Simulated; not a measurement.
# ZrH₂ (quintet): PBE0, B3LYP, wB97X-V over a scan of the scale of all distances, def2-SVP

Aim: run ZrH₂ (quintet) with these functionals over a scan of the scale of all distances, and hold them against the top wave-function level at the same points.

Computed with an electronic-structure code, Gaussian basis. Level: def2-SVP, all electrons in the functionals.

Plan: PBE0, B3LYP, wB97X-V, at 0.875; 1.000; 1.122; 1.319; 1.497; 1.749; 1.977; 2.413.

18 further runs of the same task are left out: 2 for a known fault of the program, 12 that didn't finish, 4 set aside as unsound or not needed.

### Step 1. What is computed

The geometry derives from a PBE0/def2-TZVP stationary point (not a proven minimum). All distances are scaled together. No spin-orbit coupling is included. Elements past krypton take def2 core potentials.

3 atoms, charge 0, spin multiplicity 5.

Atoms are counted from 1 here; the program's logs count them from 0.

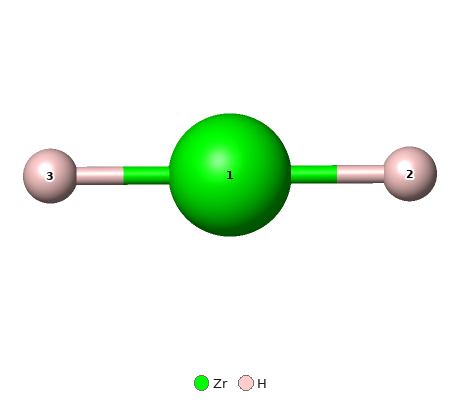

The geometry (zirconium green, hydrogen pink); atoms are numbered from 1 in the order of the file.

No dispersion term is added; wB97X-V holds VV10 nonlocal correlation. B3LYP takes the VWN-RPA correlation.

The geometry shown and the zero of energy belong to the point 1.000. The yardstick, FCI, and other wave-function levels (R restricted, U unrestricted, valence and pair active spaces) come from earlier runs.

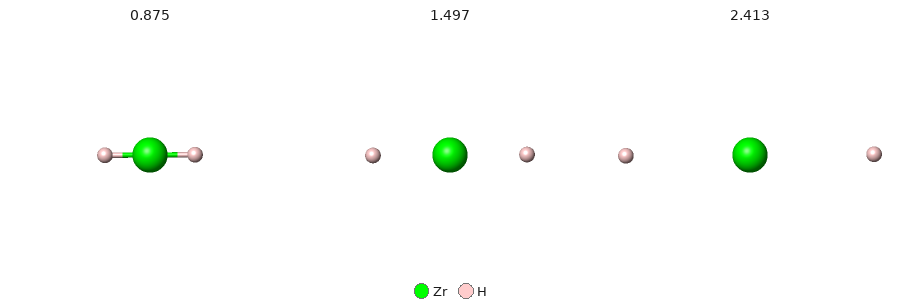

Three points of the scan; sticks are drawn by distance.

### Step 2. PBE0, 0.875

File in.yaml:

```yaml
crystal:
  periodic: [false, false, false]
  atoms:
    - {symbol: Zr, position_ang: [0.000000, 0.000000, 0.000000]}
    - {symbol: H, position_ang: [0.000000, 0.000000, -1.722700]}
    - {symbol: H, position_ang: [0.000000, 0.000000, 1.722700]}
basis:
  gaussian: {orbitals: def2-SVP}
magnetization: {spin_polarized: true, initial_magnetization: 4}
hamiltonian: {xc: {name: PBE0}}
output: {forces: true, orbitals: {seedname: orbitals}}
```

The run is started by

```console
$ dft run in.yaml --threads 1 --pin off --events-out ev --progress --plain --max-ram 2393MiB
```

Standard output, cut to the lines that bear on the results:

```text
Functional definition: PBE0
  name "PBE0"
  cite "Adamo & Barone, J. Chem. Phys. 110, 6158 (1999) doi:10.1063/1.478522"
  cite "Perdew, Burke & Ernzerhof, Phys. Rev. Lett. 77, 3865 (1996) doi:10.1103/PhysRevLett.77.3865"
  parent pbe
[...]
440 factors; integrals over basis functions are off by at most 6.9e-4 eV
[...]
mean field -1305.30568358 eV, -47.9690991036 hartree, gradient 1.0e-6 eV, S^2 6.004809; 7 other end points of the search recorded, 0 dependent functions left out
[...]
reference -1305.30572440 eV, -47.9691006036 hartree; 9, 5 occupied and 32, 36 virtual orbitals, 440 factors
Total energy: -1305.30572440 eV, -47.9691006036 hartree
Atom 0 at     0.000000     0.000000     0.000000 Å, force    -0.000000    -0.000000    -0.000000 eV/Å
Atom 1 at     0.000000     0.000000    -1.722700 Å, force    -0.000000    -0.000000    -2.236889 eV/Å
Atom 2 at     0.000000     0.000000     1.722700 Å, force     0.000000     0.000000     2.236889 eV/Å
Dipole moment:     0.000000    -0.000000    -0.000000 e Å
```

Run time: 5.5 s. Hardware: 1 thread of Arm Neoverse V1, shared host.

From the report: ⟨S²⟩ of the determinant 6.005 (pure quintet: 6.00).

### Step 3. PBE0, 1.000

File in.yaml:

```yaml
crystal:
  periodic: [false, false, false]
  atoms:
    - {symbol: Zr, position_ang: [0.000000, 0.000000, 0.000000]}
    - {symbol: H, position_ang: [0.000000, 0.000000, -1.968800]}
    - {symbol: H, position_ang: [0.000000, 0.000000, 1.968800]}
basis:
  gaussian: {orbitals: def2-SVP}
magnetization: {spin_polarized: true, initial_magnetization: 4}
hamiltonian: {xc: {name: PBE0}}
output: {forces: true, orbitals: {seedname: orbitals}}
```

Launched as before.

Standard output:

```text
Functional definition: PBE0
  name "PBE0"
  cite "Adamo & Barone, J. Chem. Phys. 110, 6158 (1999) doi:10.1063/1.478522"
  cite "Perdew, Burke & Ernzerhof, Phys. Rev. Lett. 77, 3865 (1996) doi:10.1103/PhysRevLett.77.3865"
  parent pbe
  parameter a = 0.25
  parameter kappa = 0.804
  parameter beta = 0.06672455060314922
  exchange = (1 - a)*pbe_x(kappa = kappa, mu = beta*pi^2/3) + a*exact_x
  correlation = pbe_c(beta = beta)
436 factors; integrals over basis functions are off by at most 1.5e-3 eV
mean field evaluation 1: about -1304.7856 eV, gradient 9.3e0 eV
mean field evaluation 2: about -1305.0101 eV, gradient 7.3e0 eV
mean field evaluation 4: about -1305.4012 eV, gradient 6.7e-2 eV
mean field evaluation 8: about -1305.4019 eV, gradient 1.3e-3 eV
mean field evaluation 16: about -1305.4019 eV, gradient 5.0e-5 eV
mean field evaluation 32: about -1305.7790 eV, gradient 2.4e-6 eV
mean field -1305.77904912 eV, -47.9864949664 hartree, gradient 1.7e-6 eV, S^2 6.007624; 7 other end points of the search recorded, 0 dependent functions left out
the calculation of the forces begins
reference -1305.77909177 eV, -47.9864965338 hartree; 9, 5 occupied and 32, 36 virtual orbitals, 436 factors
Total energy: -1305.77909177 eV, -47.9864965338 hartree
Atom 0 at     0.000000     0.000000     0.000000 Å, force    -0.000000    -0.000000    -0.000000 eV/Å
Atom 1 at     0.000000     0.000000    -1.968800 Å, force    -0.000000    -0.000001     0.001302 eV/Å
Atom 2 at     0.000000     0.000000     1.968800 Å, force     0.000000     0.000001    -0.001302 eV/Å
Dipole moment:    -0.000000    -0.000000    -0.000000 e Å
```

Run time: 5.5 s. Hardware: 1 thread of Arm Neoverse V1, shared host.

From the report: ⟨S²⟩ of the determinant 6.008 (pure quintet: 6.00).

The fields below are evaluated on a grid from the run's orbitals.

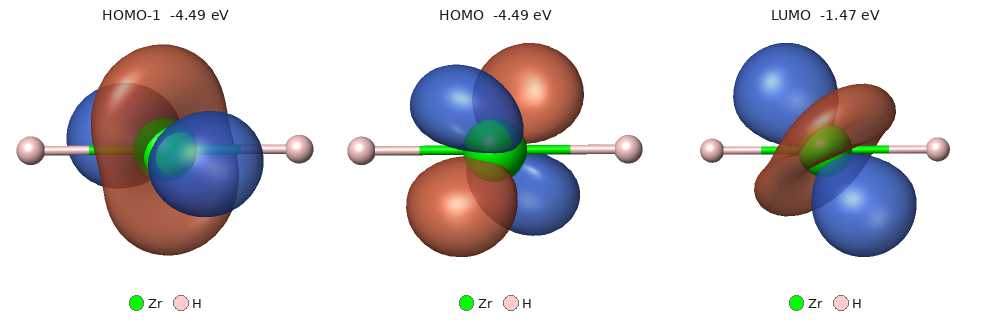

Frontier orbitals at PBE0/def2-SVP (alpha spin); each surface holds 70 % of the orbital's density, blue and red mark the sign.

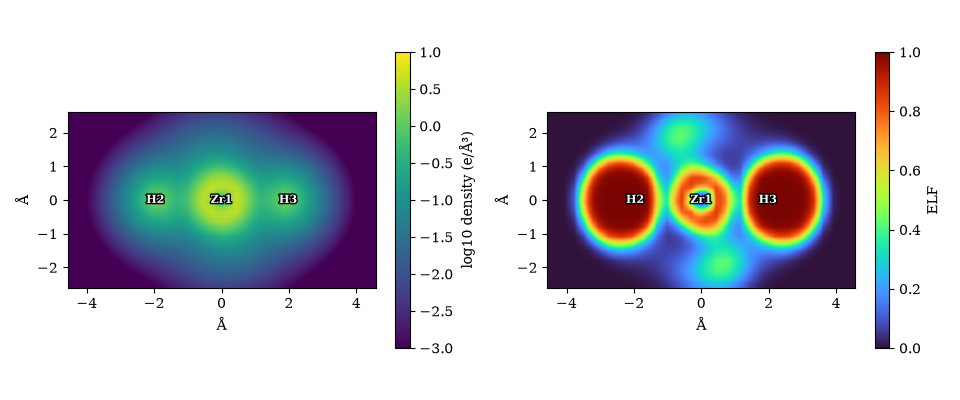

Density (left) and ELF (right) in a plane through or near 3 of the atoms.

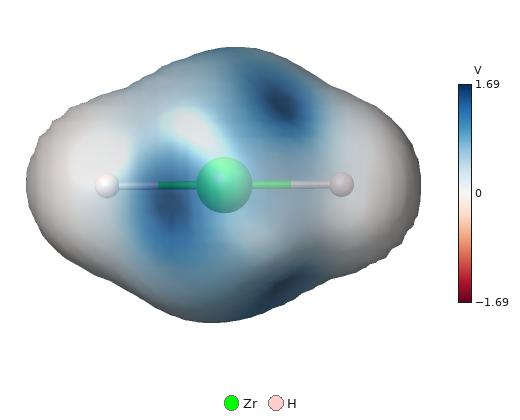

The potential that a unit positive charge feels on the 0.002 e/bohr³ surface, from -0.07 to 1.69 V.

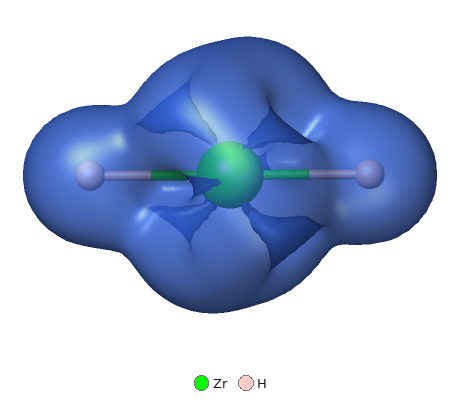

Spin density at ±0.03 e/Å³ (alpha excess blue, beta excess red).

### Step 4. PBE0, 1.122

File in.yaml:

```yaml
crystal:
  periodic: [false, false, false]
  atoms:
    - {symbol: Zr, position_ang: [0.000000, 0.000000, 0.000000]}
    - {symbol: H, position_ang: [0.000000, 0.000000, -2.208994]}
    - {symbol: H, position_ang: [0.000000, 0.000000, 2.208994]}
basis:
  gaussian: {orbitals: def2-SVP}
magnetization: {spin_polarized: true, initial_magnetization: 4}
hamiltonian: {xc: {name: PBE0}}
output: {forces: true, orbitals: {seedname: orbitals}}
```

The command is unchanged.

Standard output:

```text
Functional definition: PBE0
  name "PBE0"
  cite "Adamo & Barone, J. Chem. Phys. 110, 6158 (1999) doi:10.1063/1.478522"
  cite "Perdew, Burke & Ernzerhof, Phys. Rev. Lett. 77, 3865 (1996) doi:10.1103/PhysRevLett.77.3865"
  parent pbe
  parameter a = 0.25
  parameter kappa = 0.804
  parameter beta = 0.06672455060314922
  exchange = (1 - a)*pbe_x(kappa = kappa, mu = beta*pi^2/3) + a*exact_x
  correlation = pbe_c(beta = beta)
432 factors; integrals over basis functions are off by at most 1.6e-3 eV
mean field evaluation 1: about -1304.6005 eV, gradient 8.0e0 eV
mean field evaluation 2: about -1304.7729 eV, gradient 5.9e0 eV
mean field evaluation 4: about -1305.0461 eV, gradient 6.7e-2 eV
mean field evaluation 8: about -1305.0460 eV, gradient 2.2e-3 eV
mean field evaluation 16: about -1305.0460 eV, gradient 7.8e-5 eV
mean field evaluation 32: about -1305.5300 eV, gradient 6.2e-6 eV
mean field -1305.53002887 eV, -47.9773436410 hartree, gradient 5.0e-6 eV, S^2 6.012877; 6 other end points of the search recorded, 0 dependent functions left out
the calculation of the forces begins
reference -1305.53007102 eV, -47.9773451899 hartree; 9, 5 occupied and 32, 36 virtual orbitals, 432 factors
Total energy: -1305.53007102 eV, -47.9773451899 hartree
Atom 0 at     0.000000     0.000000     0.000000 Å, force     0.000000    -0.000000    -0.000000 eV/Å
Atom 1 at     0.000000     0.000000    -2.208994 Å, force     0.000000    -0.000000     0.893422 eV/Å
Atom 2 at     0.000000     0.000000     2.208994 Å, force    -0.000000     0.000000    -0.893422 eV/Å
Dipole moment:    -0.000000     0.000000     0.000000 e Å
```

It took 4.5 s on 1 thread of Arm Neoverse V1, shared host.

From the report: ⟨S²⟩ of the determinant 6.013 (pure quintet: 6.00).

From 1.000: +0.249 eV.

### Step 5. PBE0, 1.319

File in.yaml:

```yaml
crystal:
  periodic: [false, false, false]
  atoms:
    - {symbol: Zr, position_ang: [0.000000, 0.000000, 0.000000]}
    - {symbol: H, position_ang: [0.000000, 0.000000, -2.596847]}
    - {symbol: H, position_ang: [0.000000, 0.000000, 2.596847]}
basis:
  gaussian: {orbitals: def2-SVP}
magnetization: {spin_polarized: true, initial_magnetization: 4}
hamiltonian: {xc: {name: PBE0}}
output: {forces: true, orbitals: {seedname: orbitals}}
```

Same command.

Standard output:

```text
Functional definition: PBE0
  name "PBE0"
  cite "Adamo & Barone, J. Chem. Phys. 110, 6158 (1999) doi:10.1063/1.478522"
  cite "Perdew, Burke & Ernzerhof, Phys. Rev. Lett. 77, 3865 (1996) doi:10.1103/PhysRevLett.77.3865"
  parent pbe
  parameter a = 0.25
  parameter kappa = 0.804
  parameter beta = 0.06672455060314922
  exchange = (1 - a)*pbe_x(kappa = kappa, mu = beta*pi^2/3) + a*exact_x
  correlation = pbe_c(beta = beta)
432 factors; integrals over basis functions are off by at most 6.4e-4 eV
mean field evaluation 1: about -1303.8646 eV, gradient 6.0e0 eV
mean field evaluation 2: about -1304.0325 eV, gradient 3.2e0 eV
mean field evaluation 4: about -1304.1176 eV, gradient 8.7e-2 eV
mean field evaluation 8: about -1304.1156 eV, gradient 9.5e-3 eV
mean field evaluation 16: about -1304.1156 eV, gradient 7.8e-5 eV
mean field evaluation 32: about -1304.6637 eV, gradient 9.4e-6 eV
mean field evaluation 64: about -1304.5999 eV, gradient 2.9e-1 eV
mean field -1304.66374477 eV, -47.9455082874 hartree, gradient 1.3e-6 eV, S^2 6.036008; 10 other end points of the search recorded, 0 dependent functions left out
the calculation of the forces begins
reference -1304.66378430 eV, -47.9455097403 hartree; 9, 5 occupied and 32, 36 virtual orbitals, 432 factors
Total energy: -1304.66378430 eV, -47.9455097403 hartree
Atom 0 at     0.000000     0.000000     0.000000 Å, force    -0.000000    -0.000000    -0.000000 eV/Å
Atom 1 at     0.000000     0.000000    -2.596847 Å, force    -0.000000    -0.000000     1.195274 eV/Å
Atom 2 at     0.000000     0.000000     2.596847 Å, force     0.000000     0.000000    -1.195274 eV/Å
Dipole moment:    -0.000000    -0.000000    -0.000000 e Å
```

Run time: 7 s. Hardware: 1 thread of Arm Neoverse V1, shared host.

From the report: ⟨S²⟩ of the determinant 6.036 (pure quintet: 6.00).

From 1.000: +1.115 eV.

The fields below are evaluated on a grid from the run's orbitals.

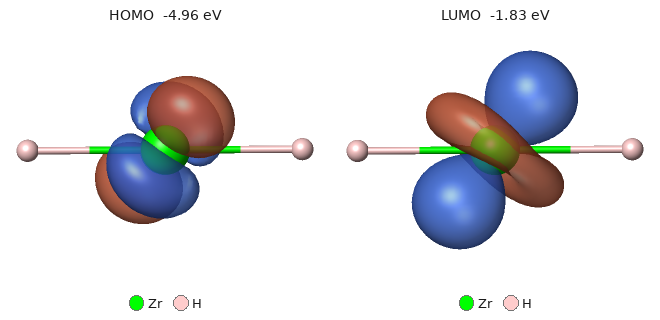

Frontier orbitals at PBE0/def2-SVP (alpha spin); each surface holds 70 % of the orbital's density, blue and red mark the sign.

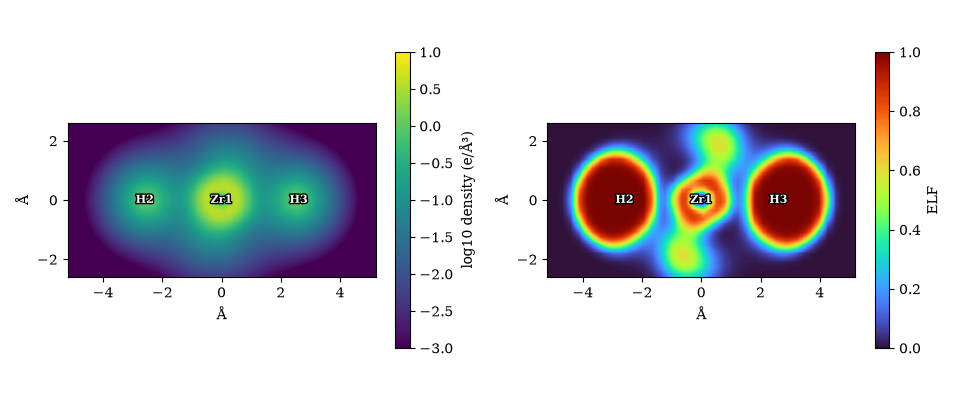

Density (left) and ELF (right) in a plane through or near 3 of the atoms.

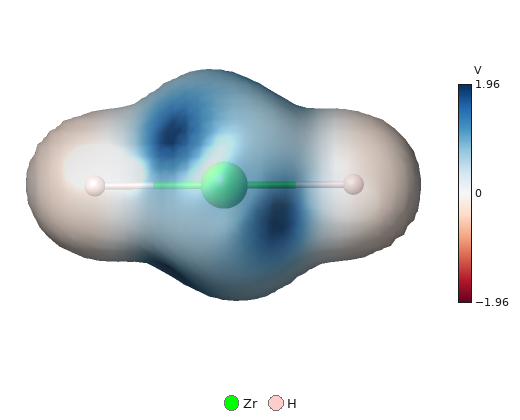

The potential that a unit positive charge feels on the 0.002 e/bohr³ surface, from -0.26 to 1.96 V.

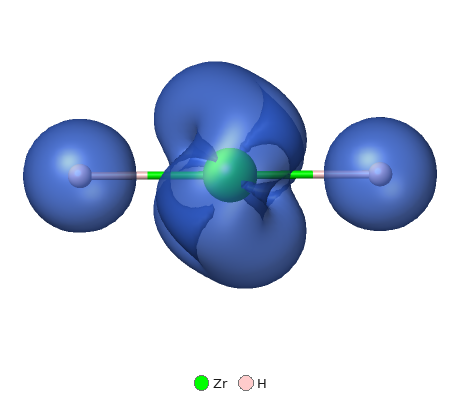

Spin density at ±0.03 e/Å³ (alpha excess blue, beta excess red).

### Step 6. PBE0, 1.497

File in.yaml:

```yaml
crystal:
  periodic: [false, false, false]
  atoms:
    - {symbol: Zr, position_ang: [0.000000, 0.000000, 0.000000]}
    - {symbol: H, position_ang: [0.000000, 0.000000, -2.947294]}
    - {symbol: H, position_ang: [0.000000, 0.000000, 2.947294]}
basis:
  gaussian: {orbitals: def2-SVP}
magnetization: {spin_polarized: true, initial_magnetization: 4}
hamiltonian: {xc: {name: PBE0}}
output: {orbitals: {seedname: orbitals}}
```

The command is unchanged.

Standard output, cut to the lines that bear on the results:

```text
Functional definition: PBE0
  name "PBE0"
  cite "Adamo & Barone, J. Chem. Phys. 110, 6158 (1999) doi:10.1063/1.478522"
  cite "Perdew, Burke & Ernzerhof, Phys. Rev. Lett. 77, 3865 (1996) doi:10.1103/PhysRevLett.77.3865"
  parent pbe
[...]
432 factors; integrals over basis functions are off by at most 2.3e-4 eV
[...]
mean field -1303.87942461 eV, -47.9166850531 hartree, gradient 1.2e-5 eV, S^2 6.099321; 10 other end points of the search recorded, 0 dependent functions left out
reference -1303.87946284 eV, -47.9166864581 hartree; 9, 5 occupied and 32, 36 virtual orbitals, 432 factors
Total energy: -1303.87946284 eV, -47.9166864581 hartree
```

Run time: 6 s. Hardware: 1 thread of Arm Neoverse V1, shared host.

From the report: ⟨S²⟩ of the determinant 6.099 (pure quintet: 6.00).

From 1.000: +1.900 eV.

The fields below are evaluated on a grid from the run's orbitals.

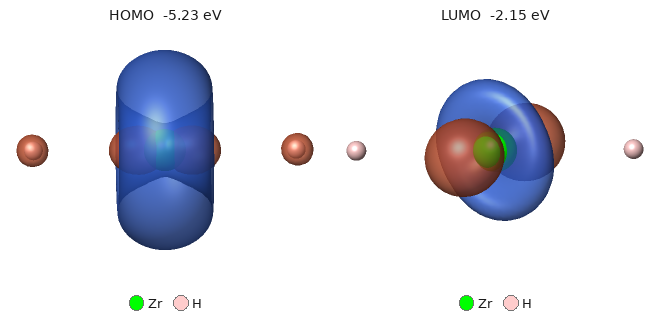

Frontier orbitals at PBE0/def2-SVP (alpha spin); each surface holds 70 % of the orbital's density, blue and red mark the sign.

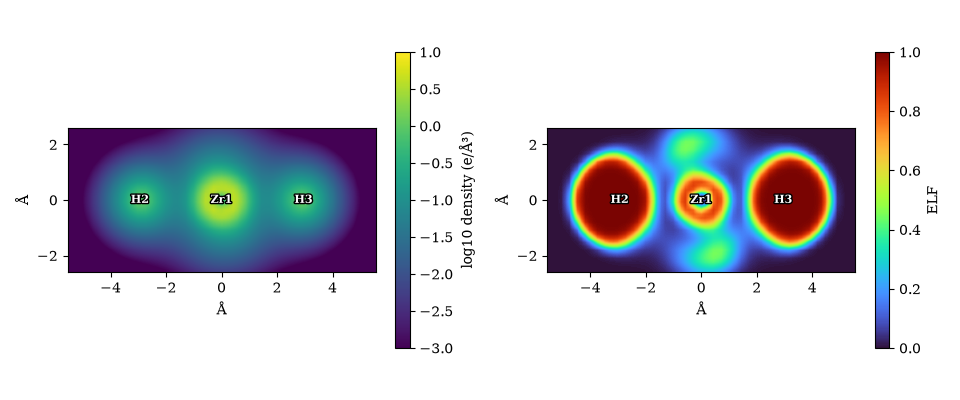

Density (left) and ELF (right) in a plane through or near 3 of the atoms.

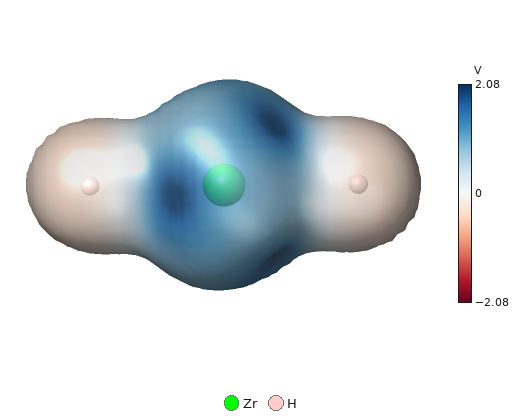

The potential that a unit positive charge feels on the 0.002 e/bohr³ surface, from -0.35 to 2.08 V.

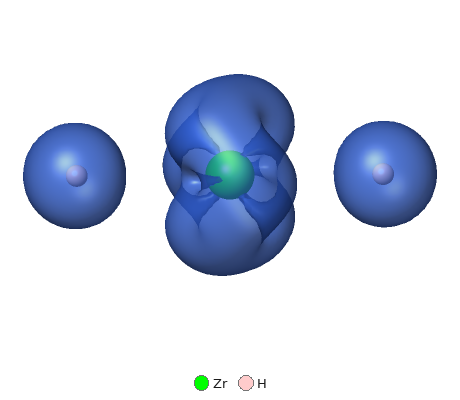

Spin density at ±0.03 e/Å³ (alpha excess blue, beta excess red).

### Step 7. PBE0, 1.749

File in.yaml:

```yaml
crystal:
  periodic: [false, false, false]
  atoms:
    - {symbol: Zr, position_ang: [0.000000, 0.000000, 0.000000]}
    - {symbol: H, position_ang: [0.000000, 0.000000, -3.443431]}
    - {symbol: H, position_ang: [0.000000, 0.000000, 3.443431]}
basis:
  gaussian: {orbitals: def2-SVP}
magnetization: {spin_polarized: true, initial_magnetization: 4}
hamiltonian: {xc: {name: PBE0}}
output: {forces: true, orbitals: {seedname: orbitals}}
```

The command is unchanged.

Standard output:

```text
Functional definition: PBE0
  name "PBE0"
  cite "Adamo & Barone, J. Chem. Phys. 110, 6158 (1999) doi:10.1063/1.478522"
  cite "Perdew, Burke & Ernzerhof, Phys. Rev. Lett. 77, 3865 (1996) doi:10.1103/PhysRevLett.77.3865"
  parent pbe
  parameter a = 0.25
  parameter kappa = 0.804
  parameter beta = 0.06672455060314922
  exchange = (1 - a)*pbe_x(kappa = kappa, mu = beta*pi^2/3) + a*exact_x
  correlation = pbe_c(beta = beta)
432 factors; integrals over basis functions are off by at most 4.3e-4 eV
mean field evaluation 1: about -1302.1362 eV, gradient 5.4e0 eV
mean field evaluation 2: about -1302.4770 eV, gradient 3.7e0 eV
mean field evaluation 4: about -1302.7066 eV, gradient 6.0e-1 eV
mean field evaluation 8: about -1302.7178 eV, gradient 3.4e-2 eV
mean field evaluation 16: about -1302.7180 eV, gradient 6.4e-4 eV
mean field evaluation 32: about -1303.1156 eV, gradient 2.9e-5 eV
mean field evaluation 64: about -1302.7182 eV, gradient 2.4e-5 eV
mean field evaluation 96: about -1303.1154 eV, gradient 8.0e-2 eV
mean field evaluation 128: about -1303.1052 eV, gradient 1.3e0 eV
mean field -1303.11555670 eV, -47.8886134254 hartree, gradient 5.5e-7 eV, S^2 6.273343; 12 other end points of the search recorded, 0 dependent functions left out
the calculation of the forces begins
reference -1303.11559422 eV, -47.8886148042 hartree; 9, 5 occupied and 32, 36 virtual orbitals, 432 factors
Total energy: -1303.11559422 eV, -47.8886148042 hartree
Atom 0 at     0.000000     0.000000     0.000000 Å, force    -0.000000    -0.000000     0.000000 eV/Å
Atom 1 at     0.000000     0.000000    -3.443431 Å, force    -0.000000    -0.000000     0.532440 eV/Å
Atom 2 at     0.000000     0.000000     3.443431 Å, force     0.000000     0.000000    -0.532440 eV/Å
Dipole moment:     0.000000    -0.000000     0.000000 e Å
```

Wall time 14 s (1 thread of Arm Neoverse V1, shared host).

From the report: ⟨S²⟩ of the determinant 6.273 (pure quintet: 6.00).

From 1.000: +2.663 eV.

[end of part 1 of 3]
